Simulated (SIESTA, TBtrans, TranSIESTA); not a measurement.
# Green-function transport: 1,7-heptanediamine between two Au chains

The experiment to be met: break-junction conductances of alkanediamines with 2 to 8 carbon atoms on gold decay with β = 0.91 ± 0.03 per methylene group (Single-molecule circuits with well-defined molecular conductance (2006), arXiv cond-mat/0603281). Aim: the current through 1,7-heptanediamine between two Au chains as the bias grows, with the potential solved under bias. The current runs along the third cell vector; the first and last atoms are layers of the leads.

Main program and level: SIESTA 5.4.2, TranSIESTA 5.4.2 and TBtrans 5.4.2; PBE, numerical atomic orbitals (DZP), PseudoDojo norm-conserving files converted to PSML; Green functions with half-infinite leads, in the first sound run; inputs show where later runs differ.

### 1. The structure

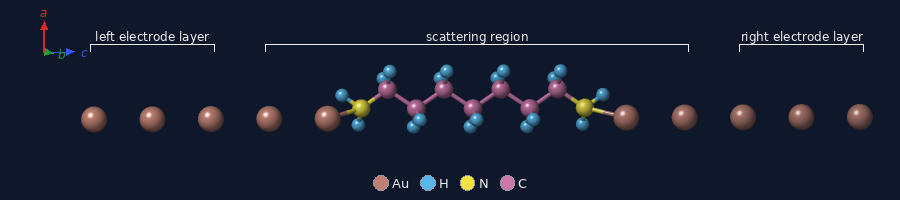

Start, viewed from the side, with the c axis across the page; gold pink, hydrogen blue, nitrogen yellow, carbon pink.

The cell holds 37 atoms: 10 Au, 18 H, 2 N and 7 C. Its edges and angles: a = 10.609 Å, b = 10.902 Å, c = 36.694 Å, α = 90.0°, β = 90.0°, γ = 90.0°. Regions: left electrode layer, 3 atoms (3 Au); scattering region, 31 atoms (4 Au, 18 H, 2 N and 7 C); right electrode layer, 3 atoms (3 Au). Vacuum lies along a and b. The structure's axis is c.

Coordinates:

```cif
data_structure
_symmetry_space_group_name_H-M 'P 1'
_symmetry_Int_Tables_number 1
_cell_length_a 10.6092
_cell_length_b 10.9015
_cell_length_c 36.6944
_cell_angle_alpha 90.000
_cell_angle_beta 90.000
_cell_angle_gamma 90.000
_cell_volume 4243.96
loop_
_atom_site_label
_atom_site_type_symbol
_atom_site_fract_x
_atom_site_fract_y
_atom_site_fract_z
_atom_site_occupancy
Au1 Au 0.50000 0.50000 0.03543 1
Au2 Au 0.50000 0.50000 0.10628 1
Au3 Au 0.50000 0.50000 0.17714 1
Au4 Au 0.50000 0.50000 0.24799 1
Au5 Au 0.50000 0.50000 0.31885 1
H6 H 0.59354 0.38973 0.34173 1
H7 H 0.47048 0.34047 0.36400 1
N8 N 0.54001 0.40498 0.36434 1
H9 H 0.66095 0.29812 0.39637 1
H10 H 0.69348 0.45732 0.39646 1
C11 C 0.61752 0.38929 0.39682 1
C12 C 0.53753 0.40472 0.43113 1
H13 H 0.49342 0.49577 0.43120 1
H14 H 0.46107 0.33692 0.43124 1
H15 H 0.69366 0.45720 0.46558 1
C16 C 0.61730 0.38937 0.46558 1
H17 H 0.66136 0.29836 0.46558 1
H18 H 0.46115 0.33694 0.50000 1
C19 C 0.53752 0.40475 0.50000 1
H20 H 0.49346 0.49576 0.50000 1
H21 H 0.66136 0.29836 0.53442 1
C22 C 0.61730 0.38937 0.53442 1
H23 H 0.69366 0.45720 0.53442 1
H24 H 0.46107 0.33692 0.56876 1
H25 H 0.49342 0.49577 0.56880 1
C26 C 0.53753 0.40472 0.56887 1
C27 C 0.61752 0.38929 0.60318 1
H28 H 0.69348 0.45732 0.60354 1
H29 H 0.66095 0.29812 0.60363 1
N30 N 0.54001 0.40498 0.63566 1
H31 H 0.47048 0.34047 0.63600 1
H32 H 0.59354 0.38973 0.65827 1
Au33 Au 0.50000 0.50000 0.68115 1
Au34 Au 0.50000 0.50000 0.75201 1
Au35 Au 0.50000 0.50000 0.82286 1
Au36 Au 0.50000 0.50000 0.89372 1
Au37 Au 0.50000 0.50000 0.96457 1
```

### 2. Bulk run of the lead

The half-infinite leads enter through self-energies, which come from the Hamiltonian of one bulk principal layer. This run also gives the lead's Fermi level, to which the junction is matched.

Contents of ELEC.fdf:

```
SystemLabel ELEC
NumberOfAtoms 3
NumberOfSpecies 4
%block ChemicalSpeciesLabel
  1 79 Au
  2 1 H
  3 7 N
  4 6 C
%endblock ChemicalSpeciesLabel
LatticeConstant 1.0 Ang
%block LatticeVectors
  10.609207 0.000000 0.000000
  0.000000 10.901549 0.000000
  0.000000 0.000000 7.800000
%endblock LatticeVectors
AtomicCoordinatesFormat Ang
%block AtomicCoordinatesAndAtomicSpecies
  5.304603 5.450774 1.300000 1
  5.304603 5.450774 3.900000 1
  5.304603 5.450774 6.500000 1
%endblock AtomicCoordinatesAndAtomicSpecies
XC.Functional GGA
XC.Authors PBE
PAO.BasisSize DZP
PAO.EnergyShift 0.01 Ry
PAO.SplitNorm 0.15
Mesh.Cutoff 300 Ry
ElectronicTemperature 300 K
Spin non-polarized
MaxSCFIterations 200
SCF.MustConverge true
SCF.DM.Tolerance 0.0001
SCF.H.Tolerance 0.001 eV
SCF.Mixer.Method Pulay
SCF.Mixer.Weight 0.1
SCF.Mixer.History 10
WriteMullikenPop 1
%block kgrid.MonkhorstPack
  1 0 0 0.0
  0 1 0 0.0
  0 0 40 0.0
%endblock kgrid.MonkhorstPack
Diag.ParallelOverK true
TS.HS.Save true
TS.DE.Save true
```

Run with:

```bash
OMP_NUM_THREADS=1 mpirun -n 4 siesta ELEC.fdf > main.lead.out
```

The program printed:

```text
[set-up: chosen lines alone; mixer, timer, moment and ruler lines and repeats of a warning are left out throughout]
                           *  WELCOME TO SIESTA  *
reinit: Reading from file ELEC.fdf
reinit: System Label: ELEC
Semicore shell(s) with  8 electrons included in the valence for Au
%block PAO.Basis                 # Define Basis set
# WARNING: This information might be incomplete!
Au                    5                    # Species label, number of l-shells
 n=5   0   1                         # n, l, Nzeta
   2.437
   1.000
 n=6   0   2                         # n, l, Nzeta
   6.130      4.444
   1.000      1.000
 n=5   1   1                         # n, l, Nzeta
   2.867
   1.000
 n=6   1   1                         # n, l, Nzeta
   6.130
   1.000
 n=5   2   2                         # n, l, Nzeta
   4.668      3.122
   1.000      1.000
H                     1                    # Species label, number of l-shells
 n=1   0   2 P   1                   # n, l, Nzeta, Polarization, NzetaPol
   5.233      3.529
   1.000      1.000
N                     2                    # Species label, number of l-shells
 n=2   0   2                         # n, l, Nzeta
   3.944      2.617
   1.000      1.000
 n=2   1   2 P   1                   # n, l, Nzeta, Polarization, NzetaPol
   4.781      3.167
   1.000      1.000
C                     2                    # Species label, number of l-shells
 n=2   0   2                         # n, l, Nzeta
   4.484      3.048
   1.000      1.000
 n=2   1   2 P   1                   # n, l, Nzeta, Polarization, NzetaPol
   5.436      3.692
   1.000      1.000
%endblock PAO.Basis
siesta: System type = chain
initatomlists: Number of atoms, orbitals, and projectors:      3    57    75
redata: Spin configuration                          = none
redata: Mesh Cutoff                                 =   300.0000 Ry
redata: Max. number of SCF Iter                     =      200
Total number of electrons:    57.000000
siesta: k-grid: Number of k-points = 21
Attempting to read DM from file... Failed...
InitMesh: MESH = 120 x 120 x 90 = 1296000
InitMesh: Mesh cutoff (required, used) =   300.000   334.879 Ry
[...]
iscf     Eharris(eV)        E_KS(eV)     FreeEng(eV)     dDmax    Ef(eV) dHmax(eV)
   scf:    1   -12036.651771   -12069.792816   -12069.800323  2.848421 -1.172475 18.816146
   scf:    2   -12085.590701   -12078.173560   -12078.184994  0.502005 -2.387499 13.328001
   scf:    3   -12088.145963   -12086.632988   -12086.641597  1.531287 -5.403509  0.911822
   scf:    4   -12086.679341   -12086.686399   -12086.702268  0.134672 -5.171467  0.360028
   scf:    5   -12086.692806   -12086.690835   -12086.706211  0.034700 -5.287177  0.045854
   scf:    6   -12086.690785   -12086.690810   -12086.706210  0.000468 -5.290347  0.051726
   scf:    7   -12086.690390   -12086.690686   -12086.706378  0.008842 -5.279539  0.012953
   scf:    8   -12086.690770   -12086.690730   -12086.706386  0.001298 -5.282106  0.003217
mix: Pulay -- inversion failed, > SVD [rank/size] 4 / 7
   scf:    9   -12086.690738   -12086.690734   -12086.706386  0.000120 -5.282316  0.002198
   scf:   10   -12086.690736   -12086.690735   -12086.706386  0.000036 -5.282378  0.001932
   scf:   11   -12086.690737   -12086.690736   -12086.706386  0.000034 -5.282436  0.001676
   scf:   12   -12086.690743   -12086.690739   -12086.706387  0.000107 -5.282582  0.000882
   scf:   13   -12086.690746   -12086.690743   -12086.706387  0.000115 -5.282815  0.000009
   scf:   14   -12086.690743   -12086.690743   -12086.706387  0.000000 -5.282814  0.000007
SCF Convergence by DM+H criterion
max |DM_out - DM_in|         :     0.0000002453
max |H_out - H_in|      (eV) :     0.0000069167
SCF cycle converged after 14 iterations
[...]
siesta: E_KS(eV) =           -12086.6907
[...]
Max    0.000001    constrained
[...]
siesta: Final energy (eV):
siesta:  Band Struct. =   -1939.066828
siesta:       Kinetic =    3495.396441
siesta:       Hartree =    9578.848045
siesta:         Edftu =       0.000000
siesta:       Eso     =       0.000000
siesta:    Ext. field =       0.000000
siesta:         Exch. =   -2005.525220
siesta:         Corr. =    -120.420071
siesta:     Bulk bias =       0.000000
siesta:   Exch.-corr. =   -2125.945291
siesta:  Ion-electron =  -23067.397176
siesta:       Ion-ion =      32.407239
siesta:       Ekinion =       0.000000
siesta: D3 dispersion =       0.000000
siesta:         Total =  -12086.690743
siesta:         Fermi =      -5.282814
[...]
WARNING: BASIS_ENTHALPY and BASIS_HARRIS_ENTHALPY files are deprecated. They will be removed in future releases.
[...]
Mulliken Atomic Populations:
Atom #   charge [q] valence [e]  Species
     1     0.000000   19.000000  Au
     2     0.000000   19.000000  Au
     3    -0.000000   19.000000  Au
--------------------
 Total     0.000000
[...]
Job completed
Job completed
```

The job ended after 7.9 s (4 MPI ranks of Arm Neoverse N1, shared host; peak memory 0.83 GiB).

Numbers from this step:

- free energy: -12086.7064 eV
- Fermi energy: -5.283 eV
- orbitals: 57
- largest coupling past the next principal layer: 0 eV

SIESTA lists orbital radii in bohr. The longest on the lead's atoms, 6.13 bohr, is 3.24 Å, so two such orbitals overlap up to 6.49 Å; the nearest atoms of layers two apart are 10.40 Å apart. The projectors of the pseudopotentials let the Hamiltonian reach a little farther than the overlap.

A principal layer may touch only the next one. The stored Hamiltonian has no element past the next layer.

(Part 1 of 5 ends here.)

[Logs are printed without paths, hosts, clocks, repeated set-up lines and the standing remarks that a program may print on its own settings, such as how far it seeks lower states.]

[Hosts, paths, dates, database ids (printed as entryN), source tags and the programs' standing remarks are cut or masked in the printed files.]

[The hand estimate by Mott's formula is printed only where it lies within 25 % of the full integral.]
